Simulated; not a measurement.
# Angle-resolved view of monolayer T-TaS2, part 2 of 3

How far below the vacuum do the levels of monolayer T-TaS2 lie, and where along the normal do they sit? The plain 1×1 cell leaves out the charge-density wave that the real sheet forms. Spin–orbit coupling is left out of the bands unless a step names it.

DFT, PBEsol, plane-wave PAW, scalar-relativistic; PAW set soft_1.

So far: Set-up; Relaxing the atoms.

## Step 2: Relaxing the atoms (continued)

Step by step:

| step | energy less that of the first step (eV) | largest force component (eV/Å) |
| --- | --- | --- |
| 1 | 0.0000 | 0.7179 |
| 2 | -0.0232 | 0.3106 |
| 3 | -0.0308 | 0.0288 |
| 4 | -0.0308 | 0.0276 |

The run keeps the 12 symmetry operations that it works with, so distortions that break them were not tested.

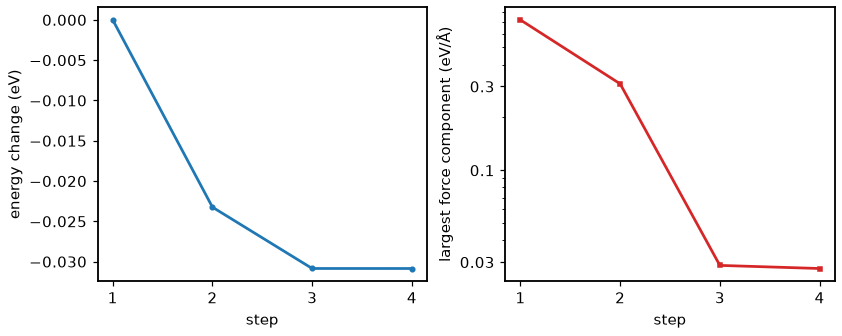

Energy and largest force along the relaxation.

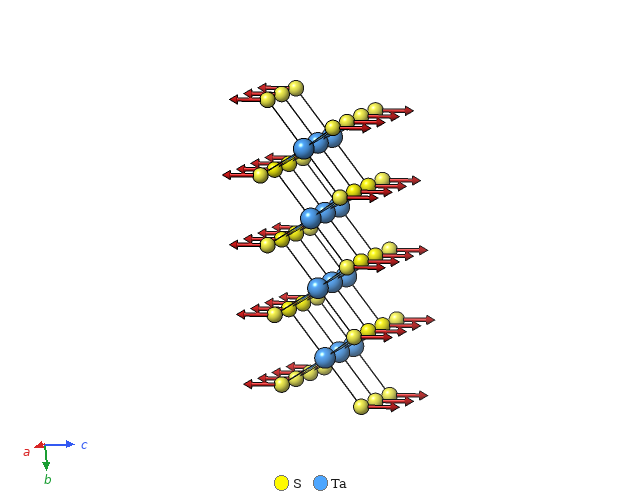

Displacements in the relaxation, exaggerated; the longest in the cell stands for 0.05 Å. 2×3×1 cells are drawn. Some periodic images of atoms are drawn too.

The atoms that moved most (Å):

| atom | dx | dy | dz | length |
| --- | --- | --- | --- | --- |
| S1 | 0.000 | 0.000 | 0.046 | 0.046 |
| S3 | 0.000 | 0.000 | -0.046 | 0.046 |

The relaxed structure:

```xyz
3
Lattice="3.3500 0.0000 0.0000 -1.6750 2.9012 0.0000 0.0000 0.0000 17.9300" Properties=species:S:1:pos:R:3
S     0.0000    1.9341   10.4763
Ta    0.0000    0.0000    8.9650
S     1.6750    0.9671    7.4537
```

This step gave:

```
free energy               : -11581.0712 eV
energy at zero smearing   : -11581.0684 eV
smearing term TS          : 0.005497 eV
Fermi energy              : 0.2104 eV
symmetry operations       : 12
work function, upper face : 4.890 eV
work function, lower face : 4.890 eV
```

The relaxation ends 10 meV an atom lower, with a largest force component of 0.028 eV/Å. The starting moments have collapsed: the run ends non-magnetic.

## Step 3: Layer-resolved bands, DOS and potential

The main run: bands along the zone's path, the projected DOS and the planar potential.

input.yaml

```yaml
crystal:
  lattice:
    - [3.3500000002, 0.0, 0.0]
    - [-1.6750000001, 2.9011851028, 0.0]
    - [0.0, 0.0, 17.93]
  atoms:
    - { symbol: S, position: [0.3333333333, 0.6666666667, 0.5842876708] }
    - { symbol: Ta, position: [0.0, 0.0, 0.5], spin: -0.6 }
    - { symbol: S, position: [0.6666666667, 0.3333333333, 0.4157123292] }
magnetization:
  spin_polarized: true
kpoints:
  mp_grid: { grid: [12, 12, 1] }
scf:
  occupations: { method: fermi_dirac, width: 0.02 }
  n_extra_bands: 8
hamiltonian:
  xc: pbesol
  pseudopotentials: { kind: paw, paw: { folder: soft_1 }, xc_functional: pbe }
output:
  forces: true
  write_potential: true
  volumetric_format: []
  dos:
    projected: true
    de: 0.05
    e_range: [-30, 12]
    method: { smearing: { sigma: 0.12, scheme: gaussian } }
  eigenstates:
    kpoints:
      - [0.33333333, 0.33333333, 0.0]
      - [0.31666667, 0.31666667, 0.0]
      - [0.3, 0.3, 0.0]
      - [0.28333333, 0.28333333, 0.0]
      - [0.26666667, 0.26666667, 0.0]
      - [0.25, 0.25, 0.0]
      # [... 40 more points ...]
      - [0.36666667, 0.26666667, 0.0]
      - [0.35, 0.3, 0.0]
    e_range: [-8.0, 6.0]
    unfold:
      supercell_matrix: [[1, 0, 0], [0, 1, 0], [0, 0, 1]]
      layers:
        axis: 3
        edges: [0.192623, 0.436784, 0.466537, 0.533463, 0.563216, 0.807377]
```

Launch:

```console
$ dft run input.yaml --threads 4 --pin off --max-ram 11264MiB --backend cpu --events-out ev --progress --plain --runs-dir out
```

Numbers of over 12 decimals in the logs are rounded to 6 here.

The program printed:

```text
[...]
Crystal: 3 atoms, lattice volume = 174.261 Å³
Basis set: ecut = 420 eV, 3455 PW (Γ), exchange–correlation on 48×48×240 points (8 copies of the dense FFT grid, shifted against one another)
Bands: 21, of which v1, the nominal top of the filled ones, is band 13 counted from 1 (12 counted from 0)
Symmetry: 12 space group operations
[...]
k-points: 19 of 144
[...]
Starting moments: Σ|m| = 0.6 μB on 1 of 3 sites
[...]
SCF iter   1: F=—  HF=-11581.076520 eV  |F-HF|=—  |Δ(HF+E_count)|=         —  Δρ=1.58e-2 (↑1.23e-2 ↓1.58e-2)  dr2=1.63e0  dr2_m=3.51e-2  M=-0.125 μB ∫|m|=0.140 μB  β_m=0.30  ethr=3.10e-3  ⟨swp⟩=10.9  Hψ=6277  notcnv=0
[...]
SCF iter  11: F=-11580.423906 eV  HF=-11580.423906 eV  |F-HF|=2.18e-11  |Δ(HF+E_count)|=   1.19e-9  Δρ=3.40e-8 (↑3.40e-8 ↓2.82e-8)  dr2=1.60e-12  dr2_m=1.10e-12  M=0.000 μB ∫|m|=0.000 μB  ethr=1.00e-12  ⟨swp⟩=15.9  Hψ=6089  notcnv=0
SCF 1 converged in 11 iterations: F = -11580.423906 eV  dr2 = 1.60e-12
[...]
NSCF: frozen V_eff on 48 k-points
SCF converged after 11 iterations
Magnetization: 0.0000 μB (12.5000 up, 12.5000 down)
Absolute magnetization: 0.0000 μB (∫|ρ↑−ρ↓|, with the PAW one-centre terms)
[...]
Per-site moments (μB) at R_I (Å): [(-1.3711868059287987e-7, 1.012500), (5.069907811329015e-7, 1.012500), (-1.3711868062500015e-7, 1.012500)]
Free energy (F): -11580.423906 eV
[...]
Internal energy: -11580.421267 eV  (E = F + TS)
E sigma→0 (E₀):  -11580.422587 eV
Entropy (-TS):   -0.002639 eV (-0.880 meV/atom)
Fermi energy:    0.068586 eV
[...]
--- Forces (eV/Å), atoms counted from 1 ---
  atom   1  S      0.00000000     0.00000000     0.17402866
  atom   2  Ta     0.00000000     0.00000000     0.00000000
  atom   3  S     -0.00000000    -0.00000000    -0.17402866
  max |Σ_I F_I| component: 0.00e0 eV/Å
--- Band table (eV; the first three rows and the last of 38) ---
  k-point 0 ↑: bands = [... 9 lower, -2.5968, -0.7038, -0.7038, 0.1091, 0.1091, 0.4796, 4.1632, 4.1632, ... 4 higher]
  k-point 1 ↑: bands = [... 9 lower, -2.3179, -1.5361, -1.1378, 0.1763, 0.5744, 0.7842, 3.7837, 4.1218, ... 4 higher]
  k-point 2 ↑: bands = [... 9 lower, -2.8793, -1.9929, -1.6822, -0.0847, 1.2037, 1.2776, 3.3967, 4.1033, ... 4 higher]
  k-point 18 ↓: bands = [... 9 lower, -3.5859, -3.5859, -3.4269, 1.3697, 1.7211, 1.7211, 4.4783, 4.4783, ... 4 higher]
```

Elapsed: 5.6 s, on 4 threads of Arm Neoverse V2, shared host; peak memory 0.5 GiB; 21 s of CPU time.

Numbers from this step:

- free energy: -11580.4239 eV
- energy at zero smearing: -11580.4226 eV
- smearing term TS: 0.002639 eV
- Fermi energy: 0.06859 eV
- zero of energy: Fermi level
- share of occupied states in no projected shell: 0.0112 of the occupied states in the window
- DOS at the Fermi level: 1.663 states/eV/cell
- work function, upper face: 5.047 eV
- work function, lower face: 5.047 eV

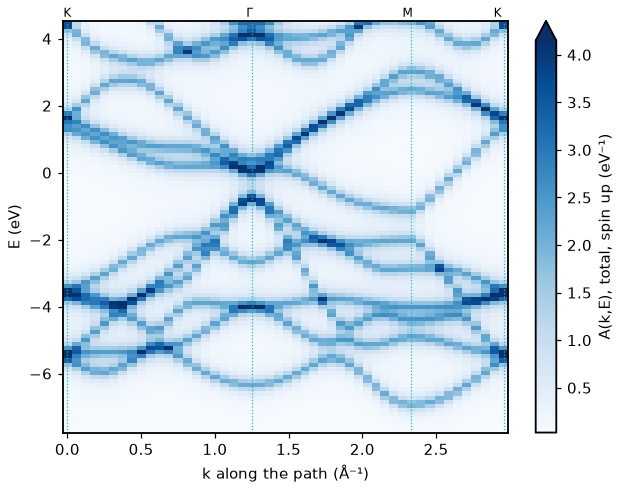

A(k,E), total, spin up over k along the path and E. Zero: Fermi level.

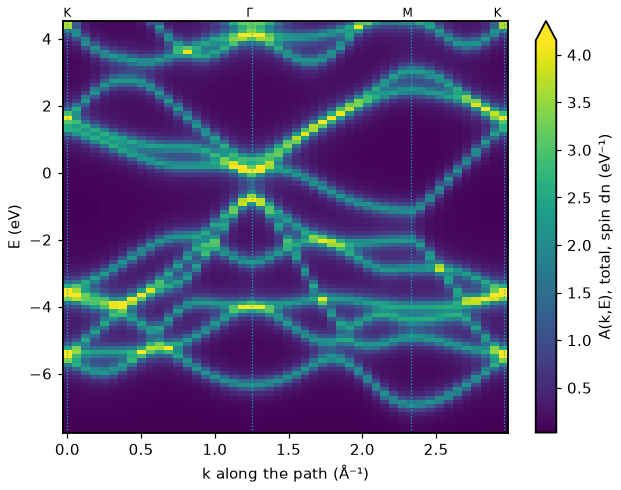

A(k,E), total, spin dn over k along the path and E. Zero: Fermi level.

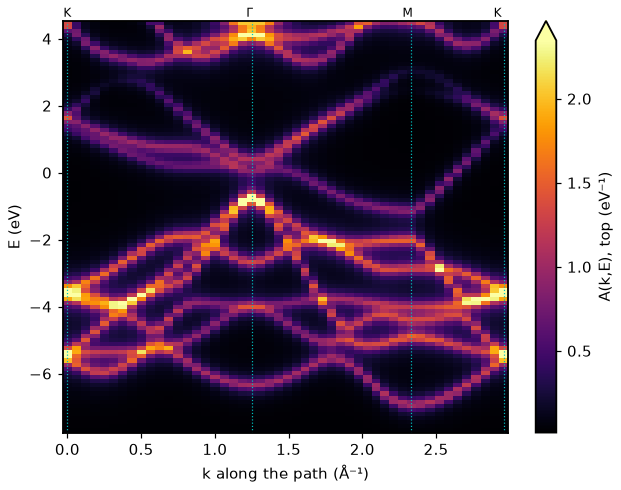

A(k,E), top over k along the path and E. Zero: Fermi level.

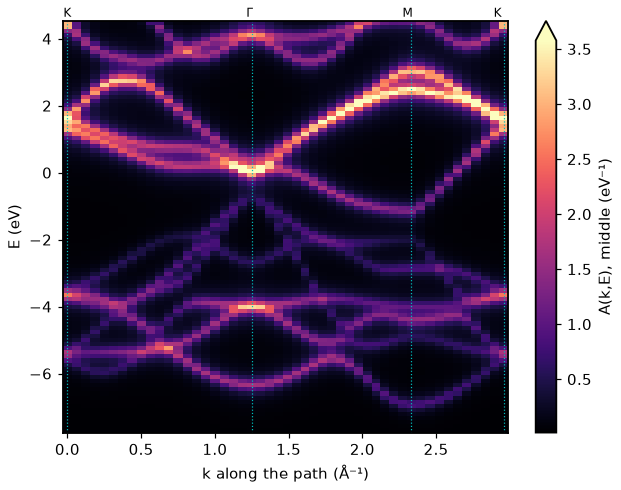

A(k,E), middle over k along the path and E. Zero: Fermi level.

Peaks of A(k,E) at the labelled points: for each region the eleven nearest the zero at most, each over 6 % of that point's highest, and the highest may be left out; weight and spread sum the levels within three half widths or 0.3 eV, so near peaks share levels. Peaks of the spectral function, the first 40 of 62 rows:

| point | weight on | E (eV) | A (1/eV) | weight near the peak | rms spread of levels (eV) |
| --- | --- | --- | --- | --- | --- |
| K | total | -5.42 | 10.62 | 6 | 0.078 |
| K | total | -3.64 | 10.71 | 6 | 0.075 |
| K | total | 1.32 | 5.651 | 6 | 0.166 |
| K | total | 1.64 | 9.166 | 6 | 0.166 |
| K | total | 4.4 | 8.496 | 4 | 0 |
| K | top | -5.42 | 2.919 | 1.688 | 0.08 |
| K | top | -3.62 | 3.187 | 1.863 | 0.078 |
| K | top | 1.66 | 1.397 | 0.758 | 0.128 |
| K | top | 4.4 | 1.555 | 0.732 | 0 |
| K | middle | -5.4 | 1.817 | 0.942 | 0.065 |
| K | middle | -3.66 | 2.553 | 1.244 | 0.041 |
| K | middle | 1.32 | 3.244 | 3.245 | 0.169 |
| K | middle | 1.64 | 4.749 | 3.245 | 0.169 |
| K | middle | 4.4 | 3.518 | 1.655 | 0 |
| Γ | total | -6.34 | 4.303 | 2 | 0 |
| Γ | total | -4 | 8.591 | 4 | 0 |
| Γ | total | -2.66 | 4.452 | 2 | 0 |
| Γ | total | -0.78 | 8.875 | 4 | 0 |
| Γ | total | 0.04 | 9.419 | 6 | 0.175 |
| Γ | total | 0.4 | 5.672 | 6 | 0.175 |
| Γ | total | 4.1 | 9.572 | 6 | 0.157 |
| Γ | total | 4.42 | 6.702 | 8 | 0.268 |
| Γ | top | -6.34 | 1.04 | 0.484 | 0 |
| Γ | top | -4 | 1.453 | 0.671 | 0 |
| Γ | top | -2.66 | 1.318 | 0.6 | 0 |
| Γ | top | -0.78 | 3.216 | 1.495 | 0 |
| Γ | top | 0.04 | 0.88 | 0.746 | 0.181 |
| Γ | top | 0.4 | 1.111 | 0.746 | 0.181 |
| Γ | top | 4.1 | 2.771 | 1.82 | 0.161 |
| Γ | top | 4.42 | 2.152 | 2.486 | 0.269 |
| Γ | middle | -6.34 | 1.66 | 0.773 | 0 |
| Γ | middle | -4 | 3.347 | 1.568 | 0 |
| Γ | middle | -2.66 | 0.597 | 0.251 | 0 |
| Γ | middle | -0.76 | 0.518 | 0.155 | 0 |
| Γ | middle | 0.04 | 4.833 | 2.697 | 0.144 |
| Γ | middle | 4.1 | 2.905 | 1.42 | 0.078 |
| M | total | -6.92 | 4.309 | 2 | 0 |
| M | total | -4.9 | 4.752 | 2 | 0 |
| M | total | -4.4 | 5.171 | 4 | 0.205 |
| M | total | -4 | 4.988 | 4 | 0.205 |

The DOS has structure finer than the step of the table below, so its rows give means over 2 eV, whole bins alone (the curve runs from -16.6 to 5.08 eV). Peaks (eV: height): total -13.2: 5.28, -5.1: 4.38, -4.3: 3.83, -3.9: 6.78; S 3p -5.1: 3.12, -3.9: 4.23, -2.8: 2.83, -2.1: 2.42; Ta 5d -3.9: 2.24, 1.7: 1.95, 2.3: 2.59, 2.8: 2.33; S 3s -13.2: 4.21; Ta 6s -14.5: 0.248, -14.1: 0.263, -13.7: 0.268, 4.9: 0.373.

* holds the states left over by the projection beside any projected weight of its own. Table of DOS by E, zero at the Fermi level; means over each step; values in states/eV/cell:

| E (eV) | total | S 3p | Ta 5d | S 3s | Ta 6s | Ta 6p* |
| --- | --- | --- | --- | --- | --- | --- |
| -14 | 1.42 | 0.0295 | 0.174 | 1.05 | 0.163 | 0.0100 |
| -12 | 0.575 | 0.00941 | 0.0565 | 0.492 | 0.00995 | 0.00612 |
| -10 | 0 | 0 | 0 | 0 | 0 | 0 |
| -8 | 0.00527 | 0.00290 | 0.00147 | 5.0e-5 | 7.8e-4 | 6.0e-5 |
| -6 | 1.73 | 1.08 | 0.439 | 0.0720 | 0.109 | 0.0312 |
| -4 | 2.66 | 1.74 | 0.763 | 0.0868 | 0.0289 | 0.0482 |
| -2 | 1.64 | 1.34 | 0.224 | 0.0310 | 0.00843 | 0.0348 |
| 0 | 1.20 | 0.375 | 0.772 | 0.0110 | 0.00819 | 0.0377 |
| 2 | 1.73 | 0.337 | 1.29 | 0.00414 | 0.0482 | 0.0493 |
| 4 | 1.81 | 0.548 | 0.757 | 0.0734 | 0.0613 | 0.368 |

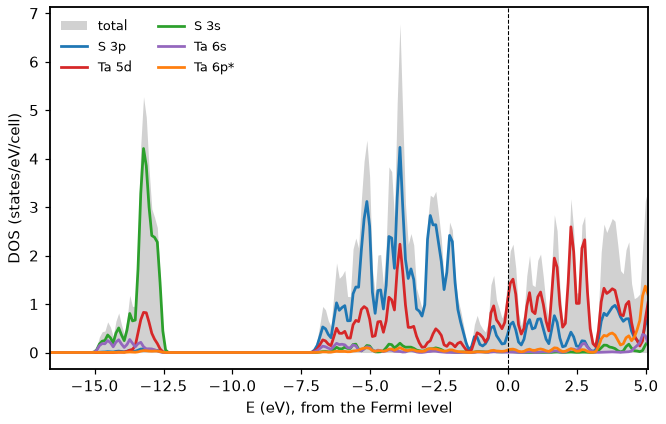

DOS, plotted against E.

This run's widths, added to any smearing of the DOS itself: Gaussian 0.45 eV, Lorentzian 0.2 eV. The intensity by binding energy, zero at the Fermi level; values in % of the maximum within 13 eV:

| binding energy (eV) | 21.2 eV | 40.8 eV | 900 eV | 1486.7 eV | 5950 eV |
| --- | --- | --- | --- | --- | --- |
| -1 | 1.05 | 1.22 | 0.700 | 0.730 | 0.585 |
| 0 | 17.6 | 24.7 | 11.3 | 13.2 | 11.4 |
| 1 | 19.9 | 24.9 | 12.9 | 14.1 | 11.6 |
| 2 | 36.4 | 20.8 | 23.0 | 17.5 | 9.24 |
| 3 | 44.3 | 29.0 | 29.4 | 23.6 | 14.2 |
| 4 | 99.0 | 99.0 | 65.7 | 63.6 | 47.3 |
| 5 | 62.8 | 55.2 | 41.9 | 38.2 | 27.5 |
| 6 | 34.1 | 33.7 | 25.0 | 24.0 | 19.9 |
| 7 | 8.11 | 8.05 | 5.70 | 5.55 | 4.72 |
| 8 | 0.976 | 1.03 | 0.828 | 0.792 | 0.656 |
| 9 | 0.498 | 0.636 | 0.584 | 0.563 | 0.492 |
| 10 | 0.316 | 0.591 | 0.643 | 0.629 | 0.586 |
| 11 | 0.222 | 0.869 | 1.11 | 1.10 | 1.08 |
| 12 | - | 3.38 | 4.96 | 4.91 | 4.92 |
| 13 | - | 75.9 | 104 | 104 | 104 |
| 14 | - | 13.1 | 22.3 | 22.2 | 24.3 |
| 15 | - | 2.49 | 4.72 | 4.70 | 5.50 |
| 16 | - | 0.488 | 0.703 | 0.699 | 0.730 |

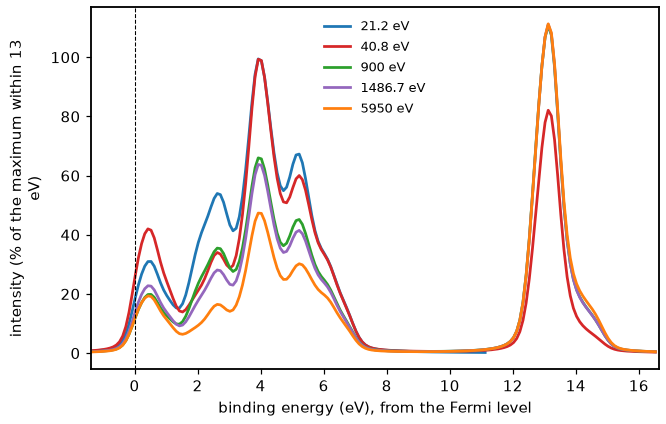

Intensity against binding energy.

Maxima picked by a test of local sharpness, so broad peaks and shoulders can be missing; peaks within 0.45 eV of a curve's cut are left out. Valence peaks, by row:

| photon energy (eV) | binding energy (eV) | height (% of the maximum within 13 eV) | main shell | its share (%) |
| --- | --- | --- | --- | --- |
| 21.2 | 5.2 | 67.62 | S 3p | 54.44 |
| 21.2 | 3.95 | 100 | Ta 5d | 53.39 |
| 21.2 | 2.65 | 54.14 | S 3p | 72.78 |
| 21.2 | 0.5 | 31.18 | Ta 5d | 79.06 |
| 40.8 | 13.15 | 82.41 | S 3s | 57.29 |
| 40.8 | 5.2 | 60.05 | Ta 5d | 82.72 |
| 40.8 | 3.95 | 100 | Ta 5d | 86.78 |
| 40.8 | 2.65 | 34.08 | Ta 5d | 69.24 |
| 40.8 | 0.45 | 42.16 | Ta 5d | 95.67 |
| 900 | 13.15 | 110.9 | S 3s | 86.76 |
| 900 | 5.2 | 45.34 | S 3p | 49.26 |
| 900 | 3.95 | 66.38 | Ta 5d | 50.03 |
| 900 | 2.65 | 35.64 | S 3p | 67.08 |
| 900 | 0.5 | 19.98 | Ta 5d | 76.76 |
| 1487 | 13.15 | 111.4 | S 3s | 83.36 |
| 1487 | 5.2 | 41.56 | Ta 5d | 59.12 |
| 1487 | 3.95 | 64.17 | Ta 5d | 66.88 |
| 1487 | 2.65 | 28.2 | S 3p | 49.06 |
| 1487 | 0.45 | 22.89 | Ta 5d | 87.16 |
| 5950 | 13.15 | 111.5 | S 3s | 83.8 |
| 5950 | 5.25 | 30.25 | Ta 5d | 73.43 |
| 5950 | 3.95 | 47.66 | Ta 5d | 81.25 |
| 5950 | 2.65 | 16.54 | Ta 5d | 63.67 |
| 5950 | 0.45 | 19.43 | Ta 5d | 92.64 |

From the Fermi level. Planar mean, electrostatic potential against z:

| z (Å) | planar mean, electrostatic potential (eV) |
| --- | --- |
| 0 | 5.05 |
| 1 | 5.05 |
| 2 | 5.05 |
| 3 | 5.05 |
| 4 | 5.05 |
| 5 | 5.03 |
| 6 | 4.60 |
| 7 | -4.30 |
| 8 | -7.60 |
| 9 | -15.5 |
| 10 | -7.83 |
| 11 | -3.12 |
| 12 | 4.69 |
| 13 | 5.03 |
| 14 | 5.05 |
| 15 | 5.05 |
| 16 | 5.05 |
| 17 | 5.05 |

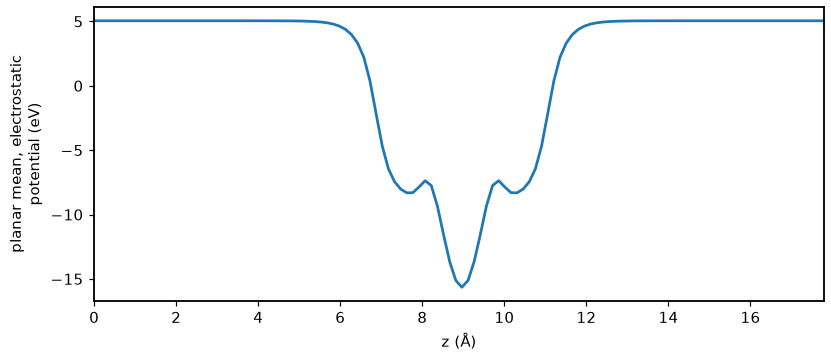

Planar mean, electrostatic potential, plotted against z.

[end of part 2 of 3]

[Logs are printed without paths, hosts, clocks, repeated set-up lines and the standing remarks that a program may print on its own settings, such as how far it seeks lower states.]

[Hosts, paths, dates, database ids (printed as entryN), source tags and the programs' standing remarks are cut or masked in the printed files.]

[Maps of the electrostatic potential energy from the program leave out the sawtooth potential of an applied field or a dipole correction, so their vacuum need not be flat; work functions include it.]
